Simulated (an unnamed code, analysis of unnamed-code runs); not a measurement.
## Preparing C (Fd-3m) as a host crystal

Before any defect goes in: C (Fd-3m) at rest, and how it screens a charge.

Main program and level: unnamed code; plane-wave PAW DFT, LDA; relaxation of the host's cell and atoms, in the first sound run; inputs show where later runs differ.

## (1) Starting point

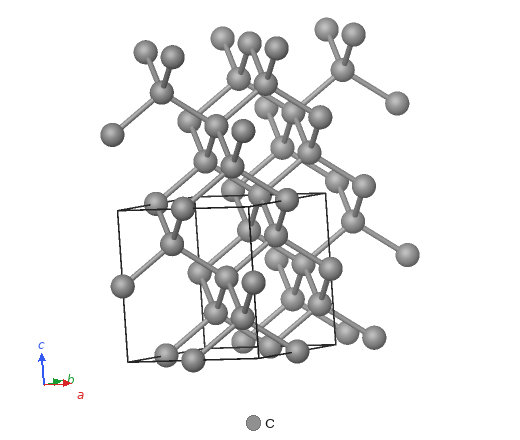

Start, viewed slightly off an axis; carbon grey. 1×2×2 cells are drawn. This picture shows the conventional cell, with its axes. Some periodic images of atoms are drawn too.

## (2) Host cell relaxation

Lattice and positions are set free, within the symmetry that the program keeps.

Input file cell/input.yaml:

```yaml
crystal:
  lattice:
    - [0.0, 1.7769015, 1.7769015]
    - [1.7769015, 0.0, 1.7769015]
    - [1.7769015, 1.7769015, 0.0]
  atoms:
    - { symbol: C, position: [0.0, 0.0, 0.0] }
    - { symbol: C, position: [0.25, 0.25, 0.25] }
basis:
  ecutwfc: 420
  xc_grid: 2
hamiltonian:
  xc: lda
kpoints:
  mp_grid: { grid: [13, 13, 13] }
scf:
  occupations: { method: fixed }
  max_iter: 100
relax:
  f_tol: 0.005
  max_steps: 60
  cell: {}
output:
  forces: true
  stress: true
checkpoint:
  write: "../cell.run"
  compress: false
  write_wavefunctions: false
  write_every: 100000
```

The run is started by

```sh
$ dft run input.yaml --threads 12 --pin off --max-ram 56524MiB --backend cuda --events-out ev --progress --plain --runs-dir out
```

Numbers of over 12 decimals in the logs are rounded to 6 here.

Output:

```text
Engine: dft, aarch64-unknown-linux-gnu
[...]
Pseudopotential: C, paw, valence charge 4, recommended cutoff 420 eV (normal), C.paw
Functional definition: SPW92
[...]
Crystal: 2 atoms, lattice volume = 11.221 Å³
Basis set: ecut = 420 eV, 229 PW (Γ), exchange–correlation on 36×36×36 points (8 copies of the dense FFT grid, shifted against one another)
Bands: 8, of which v1, the nominal top of the filled ones, is band 4 counted from 1 (3 counted from 0)
[...]
Space group: Fd-3m (ITA 227), of the structure as read, at distance tolerance 2.2e-5 Å
k-points: 84 of 2197
[...]
Functional: x = slater, c = lda
SCF iter   1: F=—  HF=-485.980163 eV  |F-HF|=—  |Δ(HF+E_count)|=         —  Δρ=7.24e-3  dr2=2.06e-3  ethr=1.77e-3  ⟨swp⟩=4.1  Hψ=3972  notcnv=0  defer=131
[...]
SCF 7 converged in 3 iterations: F = -485.985234 eV  dr2 = 4.76e-13
relax step   7: F+E_penalty+E_count = -485.98523379 eV  Δ(F+E_penalty+E_count) = -1.059e-10 eV  max|allowed force component| = 2.405e-16 eV/Å  Δτ_max = 0.0000 Å  P = -0.004 GPa  Ω = 11.013 Å³  stress  [...]
basis re-selected at this cell: Δ(F+E_penalty+E_count) = -1.059e-10 eV, ΔP = -0.002 GPa vs the last step (what re-selecting the basis moved, of the pressure what is left beyond the Pulay correction th [...]
SCF converged after 3 iterations
Free energy (F): -485.985234 eV
[...]
Fermi energy:    13.603058 eV
--- Per-component energies (eV) ---
[...]
--- Forces (eV/Å), atoms counted from 1 ---
[...]
--- Stress (GPa, compression-positive) ---
       -0.004267      -0.000000      -0.000000
       -0.000000      -0.004267      -0.000000
       -0.000000      -0.000000      -0.004267
  P = ⅓ Tr σ = -0.0043 GPa (-0.043 kbar)
--- Band table (eV; the first three rows and the last of 84) ---
[...]
--- Relaxed structure (5 steps of the walk, 5 accepted, 2 SCFs on fresh bases) ---
[...]
```

It took 2.6 s on 1 × NVIDIA GB200 with 12 threads of Arm Neoverse V2, shared host; peak memory 0.98 GiB.

Step by step:

```csv
step,energy less that of the first step (eV),largest force component (eV/Å),pressure (GPa),volume (Å³)
1,0.0000,0.0000,-8.44,11.22
2,-0.0057,0.0000,-3.26,11.09
3,-0.0071,0.0000,0.07,11.02
4,-0.0071,0.0000,0.00,11.02
5,-0.0055,0.0000,-0.23,11.02
6,-0.0056,0.0000,0.00,11.01
7*,-0.0056,0.0000,0.00,11.01
```

Relaxation steps marked * repeat the geometry before them on a plane-wave basis chosen anew for their cell, so energy and pressure can jump there. The log counts 2 steps on a newly chosen plane-wave basis, not all of them marked here; energy and pressure can jump at such steps.

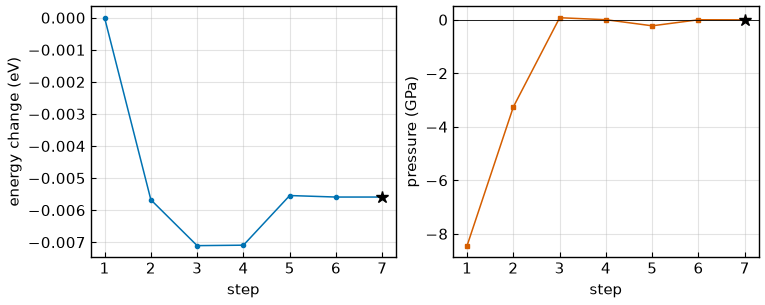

Energy and pressure along the relaxation. Stars mark steps on a basis chosen anew.

```csv
"conventional cell, symmetrised",before,after,change
a (Å),3.554,3.532,-0.6 %
b (Å),3.554,3.532,-0.6 %
c (Å),3.554,3.532,-0.6 %
volume (Å³/atom),5.61,5.51,-1.9 %
```

The relaxed structure:

```
C
1.0
     0.00000    1.76586    1.76586
     1.76586    0.00000    1.76586
     1.76586    1.76586    0.00000
C
2
Cartesian
  0.0000 0.0000 0.0000
  0.8829 0.8829 0.8829
```

This step gave:

| Item | Value |
| --- | --- |
| pressure | -0.004267 GPa |

The relaxation ends with a pressure of 0.00 GPa.

## (3) Dielectric tensors of the host

The response to a uniform electric field gives the electronic dielectric tensor.

This step: plane-wave PAW DFPT, PBEsol; dielectric tensors, Born charges and zone-centre modes of the host (unnamed code).

Input file eps/input.yaml:

```yaml
crystal:
  lattice:
    - [0.0, 1.7658646829, 1.7658646829]
    - [1.7658646829, 0.0, 1.7658646829]
    - [1.7658646829, 1.7658646829, 0.0]
  atoms:
    - { symbol: C, position: [0.0, 0.0, 0.0] }
    - { symbol: C, position: [0.25, 0.25, 0.25] }
basis:
  ecutwfc: 420
hamiltonian:
  xc: pbesol
kpoints:
  mp_grid: { grid: [12, 12, 12] }
scf:
  occupations: { method: fixed }
  max_iter: 100
phonons:
  method: dfpt
  dielectric: true
  rigid_motions: translations
```

Output:

```text
[...]
Crystal: 2 atoms, lattice volume = 11.013 Å³
Basis set: ecut = 420 eV, 181 PW (Γ), exchange–correlation on 40×40×40 points (8 copies of the dense FFT grid, shifted against one another)
Bands: 8, of which v1, the nominal top of the filled ones, is band 4 counted from 1 (3 counted from 0)
[...]
k-points: 280 of 1728 (irreducible under 4 space group operations, time reversal used)
[...]
SCF iter   1: F=—  HF=-493.331363 eV  |F-HF|=—  |Δ(HF+E_count)|=         —  Δρ=6.42e-3  dr2=3.54e-3  ethr=1.77e-3  ⟨swp⟩=4.0  Hψ=13251  notcnv=0  defer=459
[...]
SCF iter   2: F=—  HF=-493.330426 eV  |F-HF|=—  |Δ(HF+E_count)|=   9.37e-4  Δρ=2.33e-3  dr2=4.47e-4  ethr=4.43e-5  ⟨swp⟩=2.0  Hψ=5068  notcnv=0  defer=555
[...]
SCF 1 converged in 6 iterations: F = -493.330340 eV  dr2 = 1.85e-13
[...]
Bands: 5, of which v1, the nominal top of the filled ones, is band 4 counted from 1 (3 counted from 0)
k-points: 182 of 1728 (irreducible under 12 space group operations)
[...]
SCF iter   2: F=—  HF=-493.334816 eV  |F-HF|=—  |Δ(HF+E_count)|=   5.54e-6  Δρ=3.70e-4  dr2=1.97e-6  ethr=1.11e-7
SCF iter   3: F=-493.334818 eV  HF=-493.334818 eV  |F-HF|=8.76e-9  |Δ(HF+E_count)|=   2.25e-6  Δρ=1.97e-5  dr2=5.95e-9  ethr=2.46e-8
SCF 1 converged in 3 iterations: F = -493.334818 eV  dr2 = 5.95e-9
[...]
SCF converged after 6 iterations
Free energy (F): -493.330340 eV
[...]
Fermi energy:    13.832256 eV
[...]
--- Band table (eV; the first three rows and the last of 280) ---
[...]
--- Phonons (Γ-DFPT): 1 representative perturbation + reference, on 280 of 1728 k-points (Σ response iterations 5) ---
  k mesh reduced under 4 symmetry operations, with k and −k counted as one. Each operation leaves every solved perturbation unchanged. A smaller set is not considered because the run solves the response to a homogeneous field
  ASR residual: 2.138e-5 → 0.000e0 eV/Å²; symmetrization residual: 3.553e-14 eV/Å²
  ASR residual per site (eV/Å²): 2.14e-5 2.14e-5
  Γ frequencies (cm⁻¹): 0.00 0.00 0.00 1330.97 1330.97 1330.97
  ε∞ (high-frequency dielectric tensor):
        5.840678     0.000000    -0.000000
        0.000000     5.840678     0.000000
       -0.000000     0.000000     5.840678
  ε⁰ (static dielectric tensor: ions relaxed, cell fixed):
        5.840678     0.000000    -0.000000
        0.000000     5.840678     0.000000
       -0.000000     0.000000     5.840678
  ε⁰ − ε∞ (ionic part):
        0.000000     0.000000     0.000000
        0.000000     0.000000    -0.000000
        0.000000    -0.000000     0.000000
  softest optical mode at Γ: 1330.97 cm⁻¹; the repairs (sum rule, projections) moved no ω² at Γ by more than (0.70 cm⁻¹)²
  Born effective charges Z* (e; rows j = field, columns β = displacement):
    site 0:
        -0.00000   -0.00000   -0.00000
        -0.00000   -0.00000    0.00000
        -0.00000   -0.00000   -0.00000
    site 1:
         0.00000    0.00000    0.00000
         0.00000    0.00000   -0.00000
         0.00000    0.00000    0.00000
  Z* charge neutrality: 5.287e-4 e pre-enforcement
  solved inside a basis spanned on kpoints, on 12×12×12 k-points, its susceptibility summed on 18×18×18: ε∞ is read to err by 1.6e-2, Z* by 4.4e-3 e (field_mesh: kpoints solves on kpoints)
  optical modes at Γ without the LO–TO term, one row a degenerate level:
      ω (cm⁻¹)  modes    IR ((D/Å)²/amu)
       1330.97      3             0.0000
  optical modes at Γ + LO–TO along q̂ = [1.0000, 0.0000, 0.0000]:
      ω (cm⁻¹)  modes    IR ((D/Å)²/amu)
       1330.97      3             0.0000
  optical modes at Γ + LO–TO along q̂ = [0.0000, 1.0000, 0.0000]:
      ω (cm⁻¹)  modes    IR ((D/Å)²/amu)
       1330.97      3             0.0000
  optical modes at Γ + LO–TO along q̂ = [0.0000, 0.0000, 1.0000]:
      ω (cm⁻¹)  modes    IR ((D/Å)²/amu)
       1330.97      3             0.0000
[...]
```

Elapsed: 5.7 s, on 1 × NVIDIA GB200 with 12 threads; peak memory 1.5 GiB; 31 s of CPU time.

Electronic dielectric tensor:

```
5.84 0.00 0.00
0.00 5.84 0.00
0.00 0.00 5.84
```

Static dielectric tensor:

```
5.84 0.00 0.00
0.00 5.84 0.00
0.00 0.00 5.84
```

The electronic dielectric tensor is isotropic, 5.84. The static dielectric tensor is isotropic, 5.84.

## (4) Primitive cell on a dense mesh

A dense mesh gives the host's converged energy, against which the supercell's sampling is tested.

This step: plane-wave PAW DFT, LDA; single point of the host's primitive cell on a dense mesh (unnamed code).

Input file dense/input.yaml:

```yaml
crystal:
  lattice:
    - [0.0, 1.7658646829, 1.7658646829]
    - [1.7658646829, 0.0, 1.7658646829]
    - [1.7658646829, 1.7658646829, 0.0]
  atoms:
    - { symbol: C, position: [0.0, 0.0, 0.0] }
    - { symbol: C, position: [0.25, 0.25, 0.25] }
basis:
  ecutwfc: 420
  xc_grid: 2
hamiltonian:
  xc: lda
kpoints:
  mp_grid: { grid: [13, 13, 13] }
scf:
  occupations: { method: fermi_dirac, width: 0.01 }
  max_iter: 80
```

Output:

```text
[...]
Crystal: 2 atoms, lattice volume = 11.013 Å³
Basis set: ecut = 420 eV, 181 PW (Γ), exchange–correlation on 36×36×36 points (8 copies of the dense FFT grid, shifted against one another)
Bands: 8, of which v1, the nominal top of the filled ones, is band 4 counted from 1 (3 counted from 0)
[...]
k-points: 84 of 2197
[...]
SCF iter   1: F=—  HF=-485.985809 eV  |F-HF|=—  |Δ(HF+E_count)|=         —  Δρ=7.48e-3  dr2=2.28e-3  ethr=1.77e-3  ⟨swp⟩=4.6  Hψ=4510  notcnv=0
[...]
SCF iter   2: F=—  HF=-485.985368 eV  |F-HF|=—  |Δ(HF+E_count)|=   4.41e-4  Δρ=3.54e-3  dr2=5.09e-4  ethr=2.84e-5  ⟨swp⟩=1.2  Hψ=1373  notcnv=0
[...]
SCF iter   5: F=-485.985234 eV  HF=-485.985234 eV  |F-HF|=6.70e-9  |Δ(HF+E_count)|=  9.06e-10  Δρ=1.22e-5  dr2=1.21e-8  ethr=3.14e-10  ⟨swp⟩=2.0  Hψ=1008  notcnv=0
SCF iter   6: F=-485.985234 eV  HF=-485.985234 eV  |F-HF|=1.14e-9  |Δ(HF+E_count)|=   3.99e-9  Δρ=4.87e-6  dr2=2.01e-9  ethr=1.52e-10  ⟨swp⟩=1.0  Hψ=1977  notcnv=0
SCF 1 converged in 6 iterations: F = -485.985234 eV  dr2 = 2.01e-9
[...]
SCF converged after 6 iterations
Free energy (F): -485.985234 eV
[...]
Fermi energy:    15.690421 eV
[...]
```

The job ended after 1.2 s (1 × NVIDIA GB200 with 12 threads; peak memory 0.95 GiB).

## (5) Self-consistent run

This step: plane-wave PAW DFT, LDA; single point of the defect-free supercell, a test of its k-points (unnamed code).

System of this step: C (Fd-3m). The cell holds 216 atoms: 216 C. Its edges and angles: a = 10.595 Å, b = 10.595 Å, c = 10.595 Å, α = 90.0°, β = 90.0°, γ = 90.0°.

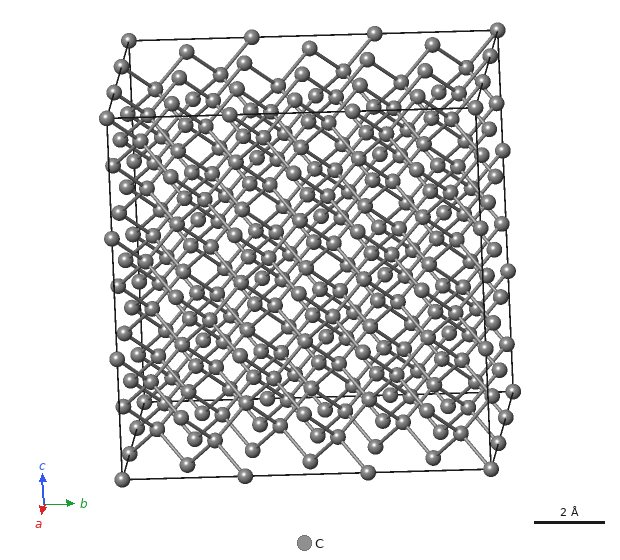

The cell of this step (carbon grey). Bonds to atoms that aren't drawn are left out. Some periodic images of atoms are drawn too.

Input file pristine.sampling/input.yaml:

```yaml
crystal:
  lattice:
    - [10.5951880973, 0.0, 0.0]
    - [0.0, 10.5951880973, 0.0]
    - [0.0, 0.0, 10.5951880973]
  atoms:
    - { symbol: C, position: [0.0, 0.0, 0.0] }
    - { symbol: C, position: [0.0, 0.1666666667, 0.1666666667] }
    - { symbol: C, position: [0.1666666667, 0.0, 0.1666666667] }
    - { symbol: C, position: [0.1666666667, 0.1666666667, 0.0] }
    - { symbol: C, position: [0.0833333333, 0.0833333333, 0.0833333333] }
    - { symbol: C, position: [0.0833333333, 0.25, 0.25] }
    - { symbol: C, position: [0.25, 0.0833333333, 0.25] }
    - { symbol: C, position: [0.25, 0.25, 0.0833333333] }
    - { symbol: C, position: [0.0, 0.0, 0.3333333333] }
    - { symbol: C, position: [0.0, 0.1666666667, 0.5] }
    - { symbol: C, position: [0.1666666667, 0.0, 0.5] }
    - { symbol: C, position: [0.1666666667, 0.1666666667, 0.3333333333] }
    - { symbol: C, position: [0.0833333333, 0.0833333333, 0.4166666667] }
    - { symbol: C, position: [0.0833333333, 0.25, 0.5833333333] }
    - { symbol: C, position: [0.25, 0.0833333333, 0.5833333333] }
    - { symbol: C, position: [0.25, 0.25, 0.4166666667] }
    - { symbol: C, position: [0.0, 0.0, 0.6666666667] }
    - { symbol: C, position: [0.0, 0.1666666667, 0.8333333333] }
    - { symbol: C, position: [0.1666666667, 0.0, 0.8333333333] }
    - { symbol: C, position: [0.1666666667, 0.1666666667, 0.6666666667] }
    - { symbol: C, position: [0.0833333333, 0.0833333333, 0.75] }
    - { symbol: C, position: [0.0833333333, 0.25, 0.9166666667] }
    - { symbol: C, position: [0.25, 0.0833333333, 0.9166666667] }
    - { symbol: C, position: [0.25, 0.25, 0.75] }
    - { symbol: C, position: [0.0, 0.3333333333, 0.0] }
    - { symbol: C, position: [0.0, 0.5, 0.1666666667] }
    - { symbol: C, position: [0.1666666667, 0.3333333333, 0.1666666667] }
    - { symbol: C, position: [0.1666666667, 0.5, 0.0] }
    - { symbol: C, position: [0.0833333333, 0.4166666667, 0.0833333333] }
    - { symbol: C, position: [0.0833333333, 0.5833333333, 0.25] }
[... 180 atom lines left out ...]
    - { symbol: C, position: [0.8333333333, 0.6666666667, 0.8333333333] }
    - { symbol: C, position: [0.8333333333, 0.8333333333, 0.6666666667] }
    - { symbol: C, position: [0.75, 0.75, 0.75] }
    - { symbol: C, position: [0.75, 0.9166666667, 0.9166666667] }
    - { symbol: C, position: [0.9166666667, 0.75, 0.9166666667] }
    - { symbol: C, position: [0.9166666667, 0.9166666667, 0.75] }
basis:
  ecutwfc: 420
  xc_grid: 2
hamiltonian:
  xc: lda
kpoints:
  mp_grid: { grid: [1, 1, 1] }
scf:
  occupations: { method: fermi_dirac, width: 0.01 }
  max_iter: 80
```

Output:

```text
[...]
Crystal: 216 atoms, lattice volume = 1189.395 Å³
Basis set: ecut = 420 eV, 23127 PW (Γ), exchange–correlation on 144×144×144 points (8 copies of the dense FFT grid, shifted against one another)
Bands: 648, of which v1, the nominal top of the filled ones, is band 432 counted from 1 (431 counted from 0)
[...]
k-points: 1
[...]
SCF iter   1: F=—  HF=-52484.623222 eV  |F-HF|=—  |Δ(HF+E_count)|=         —  Δρ=7.33e-3  dr2=2.25e-1  ethr=1.77e-3  ⟨swp⟩=5.0  Hψ=2645  notcnv=0  defer=60
[...]
SCF iter   2: F=—  HF=-52484.584128 eV  |F-HF|=—  |Δ(HF+E_count)|=   3.91e-2  Δρ=4.05e-3  dr2=7.23e-2  ethr=2.60e-5  ⟨swp⟩=2.0  Hψ=773  notcnv=0  defer=201
[...]
automatic band count: iteration 3 solves 500 bands in place of 648: the levels show a gap, and the empty bands left out lie too high to hold charge; the band table lists the bands solved (type scf.n_e [...]
[...]
SCF iter   5: F=-52484.565977 eV  HF=-52484.565977 eV  |F-HF|=4.68e-8  |Δ(HF+E_count)|=   4.84e-6  Δρ=1.53e-5  dr2=7.16e-7  ethr=2.05e-9  ⟨swp⟩=3.0  Hψ=876  notcnv=0  defer=62
SCF iter   6: F=-52484.565978 eV  HF=-52484.565978 eV  |F-HF|=7.86e-10  |Δ(HF+E_count)|=   8.08e-8  Δρ=4.83e-7  dr2=1.07e-9  ethr=8.29e-11  ⟨swp⟩=1.0  Hψ=1289  notcnv=0
SCF 1 converged in 6 iterations: F = -52484.565978 eV  dr2 = 1.07e-9
[...]
SCF converged after 6 iterations
Free energy (F): -52484.565978 eV
[...]
Fermi energy:    15.702283 eV
[...]
```

Run time: 1.7 s. Hardware: 1 × NVIDIA GB200 with 12 threads; peak memory 1.3 GiB.

Numbers from this step:

| Item | Value |
| --- | --- |
| energy over dense mesh | 0.008515 eV/atom |

## (6) Outcome

```json
{
 "primitive cell vectors, lengths": "2.497, 2.497, 2.497 Å",
 "electronic dielectric constant": "5.84",
 "static dielectric constant": "5.84",
 "gap on the k-mesh of the response run (PBEsol)": "4.11 eV",
 "energy an atom at the zone centre alone less that on the dense mesh": "0.009 eV"
}
```

In words: Step 2: The cell shrank by 1.9 % in volume. The k-mesh can miss the band edges, so this gap is an upper bound at this level. All at zero temperature.

[Logs are printed without paths, hosts, clocks, repeated set-up lines and the standing remarks that a program may print on its own settings, such as how far it seeks lower states.]

[Hosts, paths, dates, database ids (printed as entryN), source tags and the programs' standing remarks are cut or masked in the printed files.]

[Runs of the host that timed out are not shown.]

[For some hosts the program warned that the k-mesh of the response run may be too coarse for force constants and the static dielectric constant; such warnings are not always shown.]
